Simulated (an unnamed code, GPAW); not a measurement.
# Muon sites in Sr3Ti2O7

Aim: the sites at which an implanted muon comes to rest in Sr3Ti2O7, and what a muon-spin experiment would see there. The muon is a hydrogen atom in the runs.

Main program and level: unnamed code; DFT, PBE, plane-wave PAW, PAW set soft_1, spin-polarised where the cell is neutral, scalar-relativistic.

**1. The structure**

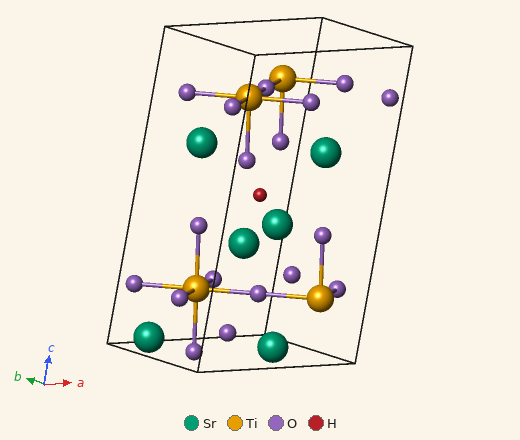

The cell as given, slightly off an axis (strontium teal, titanium orange, oxygen purple, hydrogen red). Some periodic images of atoms are drawn too.

The cell holds 25 atoms: 6 Sr, 4 Ti, 14 O and 1 H. Its edges and angles: a = 5.514 Å, b = 5.514 Å, c = 10.566 Å, α = 105.1°, β = 90.0°, γ = 90.0°. It derives from Sr3Ti2O7. Nearest the centre at fractional (0.247, 0.011, 0.486): H25 at 0.00 Å, O19 at 2.16 Å, Sr4 at 2.23 Å, O20 at 2.30 Å, O22 at 2.33 Å, Sr3 at 2.33 Å, Sr1 at 2.38 Å, O21 at 2.43 Å. The cell carries charge +1.

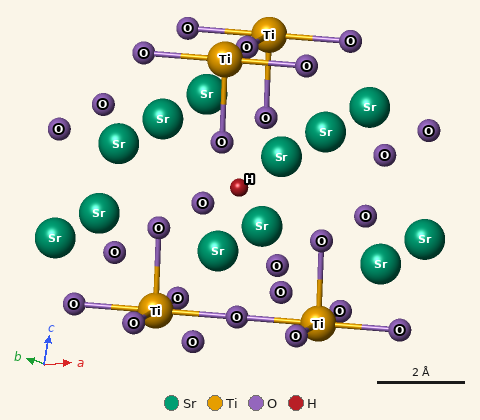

The atoms within 5 Å of the centre.

**2. Start at (0.247, 0.011, 0.486), cell charge +1**

The muon is put into a void, 2.16 Å from the nearest atom. The cell has one electron fewer, as for a bare positive muon.

Input file input.yaml:

```yaml
crystal:
  lattice:
    - [-3.899, 3.899, 0.0]
    - [3.899, 3.899, 0.0]
    - [-1.9495, -1.9495, -10.199995]
  atoms:
    - { symbol: Sr, position: [0.0, 0.315, 0.63] }
    - { symbol: Sr, position: [0.5, 0.815, 0.63] }
    - { symbol: Sr, position: [0.0, 0.685, 0.37] }
    - { symbol: Sr, position: [0.5, 0.185, 0.37] }
    - { symbol: Sr, position: [0.0, 0.5, 0.0] }
    - { symbol: Sr, position: [0.5, 0.0, 0.0] }
    - { symbol: Ti, position: [0.0, 0.095, 0.19] }
    - { symbol: Ti, position: [0.5, 0.595, 0.19] }
    - { symbol: Ti, position: [0.0, 0.905, 0.81] }
    - { symbol: Ti, position: [0.5, 0.405, 0.81] }
    - { symbol: O, position: [0.25, 0.845, 0.19] }
    - { symbol: O, position: [0.75, 0.345, 0.19] }
    - { symbol: O, position: [0.75, 0.845, 0.19] }
    - { symbol: O, position: [0.25, 0.345, 0.19] }
    - { symbol: O, position: [0.75, 0.155, 0.81] }
    - { symbol: O, position: [0.25, 0.655, 0.81] }
    - { symbol: O, position: [0.25, 0.155, 0.81] }
    - { symbol: O, position: [0.75, 0.655, 0.81] }
    - { symbol: O, position: [0.0, 0.19, 0.38] }
    - { symbol: O, position: [0.5, 0.69, 0.38] }
    - { symbol: O, position: [0.0, 0.81, 0.62] }
    - { symbol: O, position: [0.5, 0.31, 0.62] }
    - { symbol: O, position: [0.0, 0.0, 0.0] }
    - { symbol: O, position: [0.5, 0.5, 0.0] }
    - { symbol: H, position: [0.24744, 0.01124, 0.48583] }
total_charge: 1
kpoints:
  mp_grid: { grid: [2, 2, 1] }
scf:
  lower_state_search: "off"
  occupations: { method: fermi_dirac, width: 0.02 }
hamiltonian:
  xc: pbe
  pseudopotentials: { kind: paw, paw: { folder: soft_1 } }
output:
  forces: true
# [... lines on directions and stored grids left out ...]
relax:
  f_tol: 0.03
  max_steps: 35
```

Started as:

```
$ dft run input.yaml --threads 4 --pin off --max-ram 8192MiB --backend cpu --events-out ev --progress --plain --runs-dir out
```

Numbers of over 12 decimals in the logs are rounded to 6 here.

Log:

```text
Engine: dft, aarch64-unknown-linux-gnu
Pseudopotentials: kind: paw
Pseudopotential: Sr, paw, valence charge 10, recommended cutoff 420 eV (normal), soft_1/Sr.paw
Pseudopotential: Ti, paw, valence charge 12, recommended cutoff 420 eV (normal), soft_1/Ti.paw
Pseudopotential: O, paw, valence charge 6, recommended cutoff 420 eV (normal), soft_1/O.paw
Pseudopotential: H, paw, valence charge 1, recommended cutoff 420 eV (normal), soft_1/H.paw
Functional definition: PBE
  parameter kappa = 0.804
  parameter beta = 0.066725
  exchange = pbe_x(kappa = kappa, mu = beta*pi^2/3)
  correlation = pbe_c(beta = beta)
Crystal: 25 atoms, lattice volume = 310.125 Å³
Basis set: ecut = 420 eV, 6029 PW (Γ), exchange–correlation on 80×80×144 points (8 copies of the dense FFT grid, shifted against one another)
Bands: 121, of which v1, the nominal top of the filled ones, is band 96 counted from 1 (95 counted from 0)
Symmetry: 1 space group operations
Space group: P1 (ITA 1), of the structure as read, at distance tolerance 6.8e-5 Å
k-points: 4
Non-local potential: Sr, projectors of the file, l = 0: 3, l = 1: 2, l = 2: 2
Non-local potential: Ti, projectors of the file, l = 0: 3, l = 1: 2, l = 2: 3, l = 3: 1
Non-local potential: O, projectors of the file, l = 0: 2, l = 1: 2, l = 2: 1
Non-local potential: H, projectors of the file, l = 0: 2, l = 1: 1
PAW form: soft (Blöchl's): semilocal exchange-correlation on the pseudo side does not see the compensation charge
PAW one-centre angular grid: Sr, 110 points (default); XC on 64 Gauss nodes
PAW one-centre angular grid: Ti, 590 points (default); XC on 64 Gauss nodes
PAW one-centre angular grid: O, 110 points (default); XC on 64 Gauss nodes
PAW one-centre angular grid: H, 110 points (default); XC on 64 Gauss nodes
Initial density: superposition of atomic densities (chi_scale 0.1, normalization cell, long waves kept (reshape's long-wave potential 0.93 eV rms))
Initial wavefunctions: pseudopotential atomic-orbital guess
Functional: x = pbe(κ = 0.804, μ = 0.219515), c = pbe(β = 0.066725)
SCF iter   1: F=—  HF=-39274.287052 eV  |F-HF|=—  |Δ(HF+E_count)|=         —  Δρ=6.54e-2  dr2=3.35e1  ethr=3.10e-3  ⟨swp⟩=7.0  Hψ=2234  notcnv=0  defer=36
preconditioner: auto → Kerker (q_TF=auto, 2.519 Å⁻¹)  [metal: Δε(μ)=0.044 eV  Ē_g=12.979 eV  σ=0.020 eV  W_gap=0.43  n_scr=74 (ndim 8)  ℏωp=25.7 eV  f_vac=0.000  D(μ)=19.53/eV (n_scr^D=200)]
SCF iter   2: F=—  HF=-39271.764060 eV  |F-HF|=—  |Δ(HF+E_count)|=    2.52e0  Δρ=3.47e-2  dr2=1.33e1  ethr=3.10e-3  ⟨swp⟩=3.8  Hψ=964  notcnv=0  defer=69
SCF iter   3: F=—  HF=-39270.792124 eV  |F-HF|=—  |Δ(HF+E_count)|=   9.72e-1  Δρ=2.51e-2  dr2=2.22e0  ethr=3.10e-3  ⟨swp⟩=2.8  Hψ=850  notcnv=0  defer=72
[...]
SCF converged after 6 iterations
Free energy (F): -39274.178151 eV
Harris-Foulkes:  -39274.178151 eV  (|F-HF|=3.36e-8)
Internal energy: -39274.178151 eV  (E = F + TS)
E sigma→0 (E₀):  -39274.178151 eV
Fermi energy:    10.394686 eV
[...]
--- Forces (eV/Å), atoms counted from 1 ---
  atom   1  Sr     0.00181269    -0.00083017    -0.00083822
  atom   2  Sr    -0.00017557    -0.00469071    -0.00083319
  atom   3  Sr     0.00136396     0.00228903    -0.00137814
  atom   4  Sr     0.00437627     0.00240627    -0.00504531
  atom   5  Sr    -0.00449435    -0.00131648     0.00015660
  atom   6  Sr    -0.00372238     0.00172567     0.00004856
  atom   7  Ti     0.00163947    -0.00004957    -0.01143307
  atom   8  Ti     0.00157698    -0.00145915    -0.00297988
[...]
atom  22  O     -0.00042443    -0.00249312    -0.00051014
  atom  23  O     -0.00357492     0.00102135     0.00521196
  atom  24  O     -0.00359610    -0.00008541    -0.00040373
  atom  25  H      0.00170817     0.00011951     0.00056597
  max |Σ_I F_I| component: 5.07e-5 eV/Å
--- Band table (eV) ---
  k-point 0: bands = [... 92 lower, 9.0339, 9.1439, 9.2038, 9.2820, 11.5070, 11.6296, 12.0622, 12.1385, ... 21 higher]
  k-point 1: bands = [... 92 lower, 8.7572, 8.8112, 8.9103, 9.0161, 12.4925, 12.6448, 12.6969, 12.7282, ... 21 higher]
  k-point 2: bands = [... 92 lower, 8.6727, 8.7739, 8.8975, 9.0462, 12.5297, 12.6358, 12.6475, 12.7020, ... 21 higher]
  k-point 3: bands = [... 92 lower, 8.7343, 8.8706, 9.0312, 9.1531, 12.2548, 12.3234, 12.9430, 13.0114, ... 21 higher]
--- Relaxed structure (28 steps of the walk, 25 accepted, 0 SCFs on fresh bases) ---
  F+E_penalty+E_count = -39274.17815140 eV   max|allowed force component| = 1.143e-2 eV/Å
  atoms:
    - { symbol: Sr, position: [-0.0011959, 0.314679, 0.645962] }
    - { symbol: Sr, position: [0.501362, 0.815345, 0.630881] }
    - { symbol: Sr, position: [-0.00661555, 0.654480, 0.369856] }
    - { symbol: Sr, position: [0.532873, 0.191405, 0.372404] }
    - { symbol: Sr, position: [-0.00447287, 0.495939, 0.000394279] }
    - { symbol: Sr, position: [0.501073, -0.00075466, -0.00252791] }
    - { symbol: Ti, position: [-0.00138694, 0.085148, 0.175708] }
    - { symbol: Ti, position: [0.492932, 0.602441, 0.200310] }
    - { symbol: Ti, position: [-0.00388087, 0.895385, 0.798324] }
    - { symbol: Ti, position: [0.493978, 0.401742, 0.806185] }
    - { symbol: O, position: [0.252477, 0.867357, 0.229229] }
    - { symbol: O, position: [0.760905, 0.332926, 0.186006] }
    - { symbol: O, position: [0.763805, 0.844000, 0.200657] }
    - { symbol: O, position: [0.256294, 0.340174, 0.196857] }
    - { symbol: O, position: [0.760514, 0.157464, 0.824389] }
    - { symbol: O, position: [0.260340, 0.650170, 0.802291] }
    - { symbol: O, position: [0.257855, 0.152981, 0.815552] }
    - { symbol: O, position: [0.760319, 0.651126, 0.811897] }
    - { symbol: O, position: [-0.00090155, 0.214482, 0.409429] }
    - { symbol: O, position: [0.526929, 0.666155, 0.392007] }
    - { symbol: O, position: [-3.290588554527574e-5, 0.815082, 0.615013] }
    - { symbol: O, position: [0.515889, 0.289959, 0.619259] }
    - { symbol: O, position: [0.027095, -0.028842, 0.00227108] }
    - { symbol: O, position: [0.488438, 0.524841, 0.010438] }
    - { symbol: H, position: [0.112850, 0.077552, 0.373036] }
```

Wall time 84 s (4 threads of Arm Neoverse V1, shared host); peak memory 1 GiB.

Step by step (22 of 28):

| step | energy less that of the first step (eV) | largest force component (eV/Å) |
| --- | --- | --- |
| 1 | 0.0000 | 1.6895 |
| 2 | -0.3125 | 1.1909 |
| 4 | -1.0134 | 1.4115 |
| 5 | -1.1333 | 1.7553 |
| 6 | -2.1470 | 3.1827 |
| 7 | -3.1089 | 2.7677 |
| 9 | -3.6584 | 0.5337 |
| 10 | -3.6963 | 0.2726 |
| 11 | -3.7146 | 0.2915 |
| 13 | -3.7340 | 0.0798 |
| 14 | -3.7561 | 0.1428 |
| 15 | -3.6226 | 0.8053 |
| 16 | -3.7718 | 0.2179 |
| 18 | -3.7786 | 1.1056 |
| 19 | -3.7986 | 0.1368 |
| 20 | -3.8104 | 0.1824 |
| 22 | -3.8283 | 0.5607 |
| 23 | -3.8341 | 0.0798 |
| 24 | -3.8335 | 0.0882 |
| 25 | -3.8352 | 0.0972 |
| 27 | -3.8356 | 0.0488 |
| 28 | -3.8358 | 0.0114 |

Relaxation steps 15, 18, 24 were tried and not accepted.

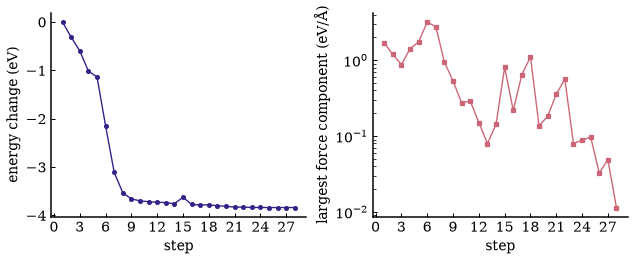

Energy and largest force along the relaxation.

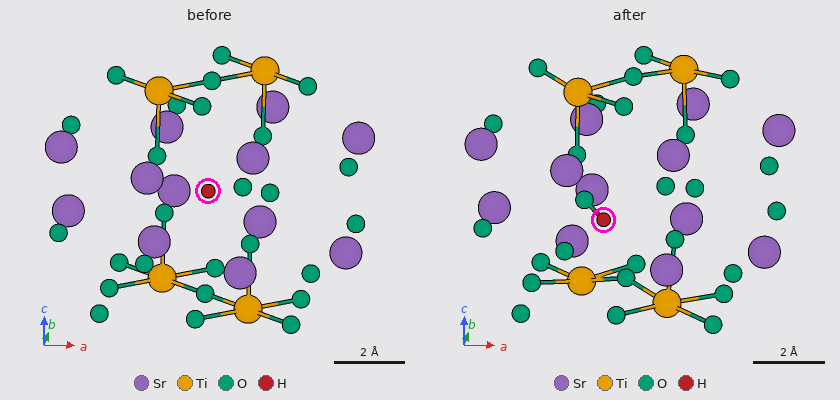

Before and after: the atoms that start within 5 Å of the centre. H25, which moves most, is ringed if it is among them.

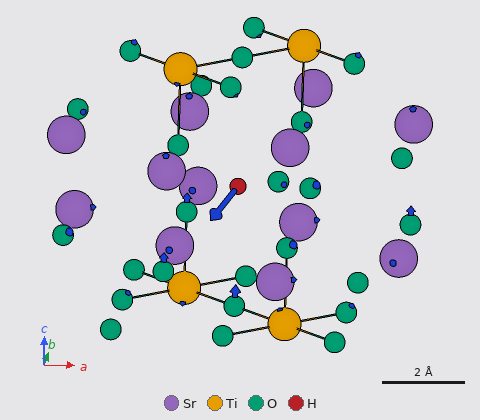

Displacements in the relaxation near the centre, scaled; the longest in the cell stands for 1.53 Å.

The atoms that moved most (Å):

| atom | dx | dy | dz | length |
| --- | --- | --- | --- | --- |
| H25 | 1.003 | -0.046 | 1.150 | 1.527 |
| O11 | 0.001 | 0.020 | -0.400 | 0.401 |
| O19 | 0.042 | 0.035 | -0.300 | 0.305 |
| O20 | -0.221 | -0.011 | -0.122 | 0.253 |
| O23 | -0.223 | -0.011 | -0.023 | 0.224 |
| Sr4 | -0.108 | 0.148 | -0.025 | 0.185 |
| Sr3 | -0.093 | -0.145 | 0.001 | 0.172 |
| Sr1 | -0.028 | -0.037 | -0.163 | 0.169 |

The relaxed structure:

```xyz
25
Lattice="-3.8990 3.8990 0.0000 3.8990 3.8990 0.0000 -1.9495 -1.9495 -10.2000" Properties=species:S:1:pos:R:3 pbc="T T T"
Sr   -0.0277   -0.0370   -6.5888
Sr   -0.0057    3.9039   -6.4350
Sr    1.8566    1.8050   -3.7725
Sr   -2.0574    2.0980   -3.7985
Sr    1.9503    1.9155   -0.0040
Sr   -1.9517    1.9557    0.0258
Ti   -0.0051   -0.0160   -1.7922
Ti    0.0365    3.8804   -2.0432
Ti    1.9499    1.9196   -8.1429
Ti   -1.9313    1.9208   -8.2231
O     1.9505    3.9193   -2.3381
O    -2.0313    3.9022   -1.8973
O    -0.0785    5.8777   -2.0467
O    -0.0567    1.9419   -2.0079
O    -3.9584    1.9721   -8.4088
O    -0.0441    1.9860   -8.1834
O    -1.9988    0.0119   -8.3186
O    -2.0085    3.9204   -8.2813
O     0.0416    0.0346   -4.1762
O    -0.2214    3.8876   -3.9985
O     1.9792    1.9789   -6.2731
O    -2.0881    1.9348   -6.3164
O    -0.2225   -0.0112   -0.0232
O     0.1216    3.9304   -0.1065
H    -0.8649    0.0151   -3.8050
```

Nearest to the muon at the end: O 0.98 Å, O 1.82 Å, Ti 2.19 Å, Sr 2.40 Å, Sr 2.42 Å, O 2.73 Å. The second moment of the nuclear dipoles gives a zero-field width Δ of 0.026 μs⁻¹, carried by rare isotopes, so the decay isn't the Gaussian Kubo-Toyabe form.

[end of part 1 of 3]

[Logs are printed without paths, hosts, clocks, repeated set-up lines and the standing remarks that a program may print on its own settings, such as how far it seeks lower states.]

[Hosts, paths, dates, database ids (printed as entryN), source tags and the programs' standing remarks are cut or masked in the printed files.]
